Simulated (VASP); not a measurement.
# Electron bands of RhSb, by element

RhSb in the orthorhombic space group Pnma; a = 6.050 Å, b = 3.913 Å and c = 6.407 Å. Calculated in VASP with the PBEsol functional (5 × 8 × 5 k-points). The size of the dots shows how much of each state lies on each element, as shares of the weight projected on atoms.

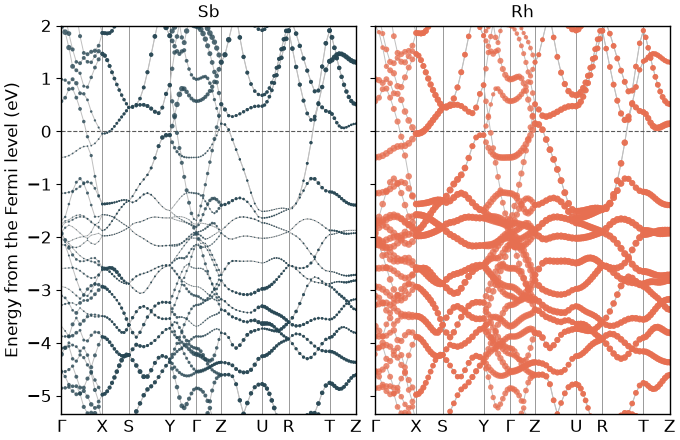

Within 0.3 eV of the Fermi level the states on these lines have 82 % of their weight on Rh and 18 % on Sb. Spin–orbit coupling is left out; with Sb in the crystal it would split and shift some of these bands, gaps included.

Measured cost: 5.9 min on 8 MPI ranks of AMD EPYC 7571, shared host (VASP, SCF and bands, PBEsol, SbRh, 8 atoms, k-mesh 5×8×5, cutoff 400 eV).
